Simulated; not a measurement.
# CrCl3: which magnetic order is lowest, part 2 of 2

A self-consistent run ends on one state, which hangs on the start. Several orders of CrCl3 are therefore started and their energies compared.

Plane-wave spin-polarised DFT; first run at LDA with U = 3.5 eV on Cr d; each input names its own settings.

So far, largest site moment (μB): step 2 (order 1, typed as ferro ++) 2.82; step 3 (start 2: antiferro +−) 2.78.

### Step 4. Order 3, typed as antiferro q=(1/2,1/2,1/2) +−+−

Level of this step: LDA with U = 3.5 eV on Cr d; plane-wave spin-polarised DFT, collinear, default PAW files, self-consistent single point.

Wavevectors q are in fractions of the reciprocal vectors of the first cell as typed.

The shells start from the occupation matrices of the lowest run so far, in the hope that the orders share one orbital state.

The cell is doubled to 16 atoms to hold this order.

input.yaml reads:

```yaml
crystal:
  lattice:
    - [5.9961100616, 3.4618557582, 11.923472787]
    - [0.0, 3.4618557582, 11.923472787]
    - [2.9980550308, -1.7309278791, 11.923472787]
  atoms:
    - { symbol: Cr, position: [0.833265295, 0.33346941, 0.33346941], spin: 3.0 }
    - { symbol: Cr, position: [0.333265295, 0.33346941, 0.33346941], spin: -3.0 }
    - { symbol: Cr, position: [0.666734705, 0.66653059, 0.66653059], spin: 3.0 }
    - { symbol: Cr, position: [0.166734705, 0.66653059, 0.66653059], spin: -3.0 }
    - { symbol: Cl, position: [0.1069814, 0.07437532, 0.43065408] }
    - { symbol: Cl, position: [0.6069814, 0.07437532, 0.43065408] }
    - { symbol: Cl, position: [0.03763548, 0.56934592, 0.2810078] }
    - { symbol: Cl, position: [0.53763548, 0.56934592, 0.2810078] }
    - { symbol: Cl, position: [0.46236452, 0.43065408, 0.7189922] }
    - { symbol: Cl, position: [0.96236452, 0.43065408, 0.7189922] }
    - { symbol: Cl, position: [0.68135672, 0.2810078, 0.92562468] }
    - { symbol: Cl, position: [0.18135672, 0.2810078, 0.92562468] }
    - { symbol: Cl, position: [0.3930186, 0.92562468, 0.56934592] }
    - { symbol: Cl, position: [0.8930186, 0.92562468, 0.56934592] }
    - { symbol: Cl, position: [0.81864328, 0.7189922, 0.07437532] }
    - { symbol: Cl, position: [0.31864328, 0.7189922, 0.07437532] }
magnetization:
  spin_polarized: true
kpoints:
  mp_grid: { grid: [3, 6, 6] }
hamiltonian:
  xc: lda
  hubbard:
    occupation_matrices:
      a0_more:
        matrix:
          - [0.9874, 0.0, 0.0, 0.0, 0.0]
          - [0.0, 0.6177, 0.0, 0.2606, -0.0004]
          - [0.0, 0.0, 0.6177, -0.0004, -0.2606]
          - [0.0, 0.2606, -0.0004, 0.8054, 0.0]
          - [0.0, -0.0004, -0.2606, 0.0, 0.8054]
      a0_less:
        matrix:
          - [0.0707, 0.0, 0.0, 0.0, 0.0]
          - [0.0, 0.1838, 0.0, -0.0764, 0.0001]
          - [0.0, 0.0, 0.1838, 0.0001, 0.0764]
          - [0.0, -0.0764, 0.0001, 0.1319, 0.0]
          - [0.0, 0.0001, 0.0764, 0.0, 0.1319]
      a1_more:
        matrix:
          - [0.9874, 0.0, 0.0, 0.0, 0.0]
          - [0.0, 0.6177, 0.0, 0.2606, -0.0004]
          - [0.0, 0.0, 0.6177, -0.0004, -0.2606]
          - [0.0, 0.2606, -0.0004, 0.8054, 0.0]
          - [0.0, -0.0004, -0.2606, 0.0, 0.8054]
      a1_less:
        matrix:
          - [0.0707, 0.0, 0.0, 0.0, 0.0]
          - [0.0, 0.1838, 0.0, -0.0764, 0.0001]
          - [0.0, 0.0, 0.1838, 0.0001, 0.0764]
          - [0.0, -0.0764, 0.0001, 0.1319, 0.0]
          - [0.0, 0.0001, 0.0764, 0.0, 0.1319]
    sites:
      - { site: 0, l: d, u_eff: 3.5, starting_ns: [{ spin: up, occupation_matrix: a0_more }, { spin: down, occupation_matrix: a0_less }] }
      - { site: 1, l: d, u_eff: 3.5, starting_ns: [{ spin: up, occupation_matrix: a0_less }, { spin: down, occupation_matrix: a0_more }] }
      - { site: 2, l: d, u_eff: 3.5, starting_ns: [{ spin: up, occupation_matrix: a1_more }, { spin: down, occupation_matrix: a1_less }] }
      - { site: 3, l: d, u_eff: 3.5, starting_ns: [{ spin: up, occupation_matrix: a1_less }, { spin: down, occupation_matrix: a1_more }] }
    projectors: ortho-atomic
scf:
  occupations: { method: fermi_dirac, width: 0.02 }
  lower_state_search: "off"
checkpoint:
  write: ground.run
  compress: false
  write_wavefunctions: false
  write_every: 100000
```

Command:

```bash
> dft run input.yaml --threads 4 --pin off --max-ram 8192MiB --backend cpu --events-out ev --progress --plain --runs-dir out
```

Numbers of over 12 decimals in the logs are rounded to 6 here.

Log:

```text
[...]
Crystal: 16 atoms, lattice volume = 371.255 Å³
Basis set: ecut = 420 eV, 7203 PW (Γ)
Bands: 92, of which v1, the nominal top of the filled ones, is band 70 counted from 1 (69 counted from 0)
Symmetry: 6 space group operations
[...]
k-points: 20 of 108
[...]
Starting moments: Σ|m| = 12 μB on 4 of 16 sites
[...]
Free energy (F): -25828.987596 eV
[...]
Internal energy: -25828.987596 eV  (E = F + TS)
E sigma→0 (E₀):  -25828.987596 eV
Fermi energy:    3.841129 eV
[...]
--- Specified on-site occupations, and those of the state reported ---
  electrons in the specified blocks: 18.1428 specified, 18.1463 found
[...]
Occupation matrices written to <dir>
[key lines of the parts left out:]
SCF converged after 15 iterations
Magnetization: 0.0000 μB (70.0000 up, 70.0000 down)
```

Run time: 16 s. Hardware: 4 threads of Arm Neoverse V2, shared host; peak memory 2 GiB; 63 s of CPU time.

Site moment by atom:

```tsv
atom	site moment (μB)
Cr1	2.78
Cr2	-2.78
Cr3	2.78
Cr4	-2.78
Cl5	0.00
Cl6	0.00
Cl7	0.00
Cl8	0.00
Cl9	0.00
Cl10	0.00
Cl11	0.00
Cl12	0.00
Cl13	0.00
Cl14	0.00
Cl15	0.00
Cl16	0.00
```

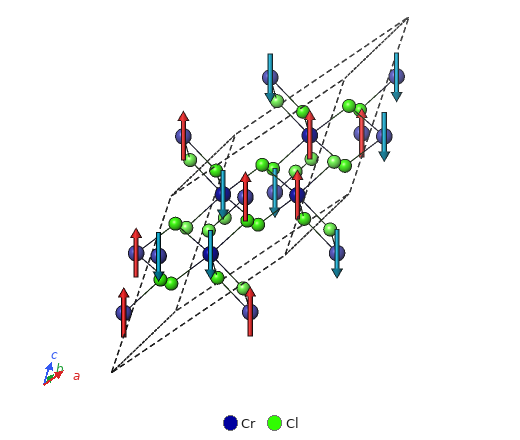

Site moment as arrows, the longest 2.78 μB. Up and down stand for the sign. Arrows give size and sign along the axis of quantisation, drawn up and down the page. The two directions have two colours. Some periodic images of atoms are drawn too.

The run ends antiferromagnetic, with moments up to 2.78 μB, 6.08 meV an atom above the first run in free energy.

### Step 5. Order 4, typed as antiferro q=(0,0,1/2) +−−+

A self-consistent run from these starting moments shows which magnetic state they lead to.

To compare like with like, the orbital state of the lowest run so far is carried over.

This order needs a doubled cell of 16 atoms.

This run holds the same structure in another cell (a 13.788 → 6.894 Å, b 12.416 → 6.894 Å, c 12.416 → 13.788 Å, α 27.9 → 51.6°, β 25.8 → 51.6°, γ 25.8 → 51.6°).

input.yaml reads:

```yaml
crystal:
  lattice:
    - [2.9980550308, 1.7309278791, 5.9617363935]
    - [-2.9980550308, 1.7309278791, 5.9617363935]
    - [0.0, -6.9237115164, 11.923472787]
  atoms:
    - { symbol: Cr, position: [0.33346941, 0.33346941, 0.166734705], spin: 3.0 }
    - { symbol: Cr, position: [0.33346941, 0.33346941, 0.666734705], spin: -3.0 }
    - { symbol: Cr, position: [0.66653059, 0.66653059, 0.333265295], spin: -3.0 }
    - { symbol: Cr, position: [0.66653059, 0.66653059, 0.833265295], spin: 3.0 }
    - { symbol: Cl, position: [0.7189922, 0.07437532, 0.21532704] }
    - { symbol: Cl, position: [0.7189922, 0.07437532, 0.71532704] }
    - { symbol: Cl, position: [0.92562468, 0.56934592, 0.1405039] }
    - { symbol: Cl, position: [0.92562468, 0.56934592, 0.6405039] }
    - { symbol: Cl, position: [0.07437532, 0.43065408, 0.3594961] }
    - { symbol: Cl, position: [0.07437532, 0.43065408, 0.8594961] }
    - { symbol: Cl, position: [0.56934592, 0.2810078, 0.46281234] }
    - { symbol: Cl, position: [0.56934592, 0.2810078, 0.96281234] }
    - { symbol: Cl, position: [0.2810078, 0.92562468, 0.28467296] }
    - { symbol: Cl, position: [0.2810078, 0.92562468, 0.78467296] }
    - { symbol: Cl, position: [0.43065408, 0.7189922, 0.03718766] }
    - { symbol: Cl, position: [0.43065408, 0.7189922, 0.53718766] }
magnetization:
  spin_polarized: true
kpoints:
  mp_grid: { grid: [6, 6, 3] }
hamiltonian:
  xc: lda
  hubbard:
    occupation_matrices:
      a0_more:
        matrix:
          - [0.9874, 0.0, 0.0, 0.0, 0.0]
          - [0.0, 0.6177, 0.0, 0.2606, -0.0004]
          - [0.0, 0.0, 0.6177, -0.0004, -0.2606]
          - [0.0, 0.2606, -0.0004, 0.8054, 0.0]
          - [0.0, -0.0004, -0.2606, 0.0, 0.8054]
      a0_less:
        matrix:
          - [0.0707, 0.0, 0.0, 0.0, 0.0]
          - [0.0, 0.1838, 0.0, -0.0764, 0.0001]
          - [0.0, 0.0, 0.1838, 0.0001, 0.0764]
          - [0.0, -0.0764, 0.0001, 0.1319, 0.0]
          - [0.0, 0.0001, 0.0764, 0.0, 0.1319]
      a1_more:
        matrix:
          - [0.9874, 0.0, 0.0, 0.0, 0.0]
          - [0.0, 0.6177, 0.0, 0.2606, -0.0004]
          - [0.0, 0.0, 0.6177, -0.0004, -0.2606]
          - [0.0, 0.2606, -0.0004, 0.8054, 0.0]
          - [0.0, -0.0004, -0.2606, 0.0, 0.8054]
      a1_less:
        matrix:
          - [0.0707, 0.0, 0.0, 0.0, 0.0]
          - [0.0, 0.1838, 0.0, -0.0764, 0.0001]
          - [0.0, 0.0, 0.1838, 0.0001, 0.0764]
          - [0.0, -0.0764, 0.0001, 0.1319, 0.0]
          - [0.0, 0.0001, 0.0764, 0.0, 0.1319]
    sites:
      - { site: 0, l: d, u_eff: 3.5, starting_ns: [{ spin: up, occupation_matrix: a0_more }, { spin: down, occupation_matrix: a0_less }] }
      - { site: 1, l: d, u_eff: 3.5, starting_ns: [{ spin: up, occupation_matrix: a0_less }, { spin: down, occupation_matrix: a0_more }] }
      - { site: 2, l: d, u_eff: 3.5, starting_ns: [{ spin: up, occupation_matrix: a1_less }, { spin: down, occupation_matrix: a1_more }] }
      - { site: 3, l: d, u_eff: 3.5, starting_ns: [{ spin: up, occupation_matrix: a1_more }, { spin: down, occupation_matrix: a1_less }] }
    projectors: ortho-atomic
scf:
  occupations: { method: fermi_dirac, width: 0.02 }
  lower_state_search: "off"
checkpoint:
  write: ground.run
  compress: false
  write_wavefunctions: false
  write_every: 100000
```

Log:

```text
[...]
Crystal: 16 atoms, lattice volume = 371.255 Å³
Basis set: ecut = 420 eV, 7251 PW (Γ)
Bands: 92, of which v1, the nominal top of the filled ones, is band 70 counted from 1 (69 counted from 0)
Symmetry: 2 space group operations
[...]
k-points: 56 of 108
[...]
Starting moments: Σ|m| = 12 μB on 4 of 16 sites
[...]
Free energy (F): -25829.010310 eV
[...]
Internal energy: -25829.010310 eV  (E = F + TS)
E sigma→0 (E₀):  -25829.010310 eV
Fermi energy:    3.853329 eV
[...]
--- Specified on-site occupations, and those of the state reported ---
  electrons in the specified blocks: 18.1428 specified, 18.1429 found
[...]
Occupation matrices written to <dir>
[key lines of the parts left out:]
SCF converged after 15 iterations
Magnetization: 0.0000 μB (70.0000 up, 70.0000 down)
```

It took 36 s on 4 threads; peak memory 3 GiB.

The run ends antiferromagnetic, with moments up to 2.79 μB, 4.66 meV an atom above the first run in free energy.

### Step 6. Ranking

Lowest of the starts tried; no proof of the ground state. Ranking, by row:

```tsv
typed order	final state	order kept	energy over the lowest (meV an atom)	energy (meV a magnetic atom)	largest moment (μB)	net moment (μB a cell)	atoms
ferro ++	ferromagnetic	yes	0	0	2.816	6	8
antiferro q=(0,0,1/2) +--+	antiferromagnetic	yes	4.658	18.63	2.791	0	16
antiferro +-	antiferromagnetic	yes	6.022	24.09	2.783	0	8
antiferro q=(1/2,1/2,1/2) +-+-	antiferromagnetic	yes	6.077	24.31	2.782	0	16
```

### Step 7. Do the couplings give these energies?

Couplings from a run on the lowest state (constrained moments), the nearest shells, then any above a tenth of the largest J:

```tsv
pair	distance (Å)	mean J (meV)	range within the shell (meV)
Cr–Cr	3.46	4.24	0
Cr–Cr	5.96	0.0213	0
Cr–Cr	6.00	0.236	0
Cr–Cr	6.89	0.0478	0.0081
Cr–Cr	6.92	-0.0625	0
Cr–Cr	8.45	-0.00285	0.0059
Cr–Cr	9.14	4.3e-4	0
Cr–Cr	9.16	-0.00251	0
```

With E = −Σ J e·e over ordered pairs, summed pair by pair out to 11.93 Å, the orders cost (meV a magnetic atom):

```tsv
typed order	self-consistent	from the couplings
ferro ++	0.0	0.0
antiferro q=(0,0,1/2) +--+	18.6	19.1
antiferro +-	24.1	25.4
antiferro q=(1/2,1/2,1/2) +-+-	24.3	25.6
```

### Step 8. What came out

```json
{
  "lowest state found": "ferromagnetic (typed ferro ++)",
  "largest site moment in that state": "2.82 μB",
  "net moment a cell in that state": "6 μB",
  "next state": "antiferromagnetic, 18.6 meV a magnetic atom higher"
}
```

**Reading.** Of the runs that finished, the ferromagnetic state from the start «ferro ++» lies lowest, with moments up to 2.82 μB, 19 meV a magnetic atom below the next, an antiferromagnetic state. The moments on Cr change by no more than 2 % between the orders, so they keep their size. The couplings rank the orders as the self-consistent runs do; the largest miss is 1.27 meV, on an order at 24.1 meV.

Caveats: Only 4 distinct collinear end states were compared; further patterns, canted and longer-period orders are not in the ranking. The cell is a computed entry of a database, at its computed volume; whether it is the phase that this substance takes at low temperature was not checked, so the results belong to this structure alone.

[Logs and program files are shortened in this print: banners, set-up blocks, solver, clock and traceback lines can be left out without a mark of their own.]

[Logs are printed without paths, hosts, clocks, repeated set-up lines and the standing remarks that a program may print on its own settings, such as how far it seeks lower states.]

[Hosts, paths, dates, database ids (printed as entryN), source tags and the programs' standing remarks are cut or masked in the printed files.]

[Where a cell is said to come from a database of computed structures, the database is the Materials Project.]
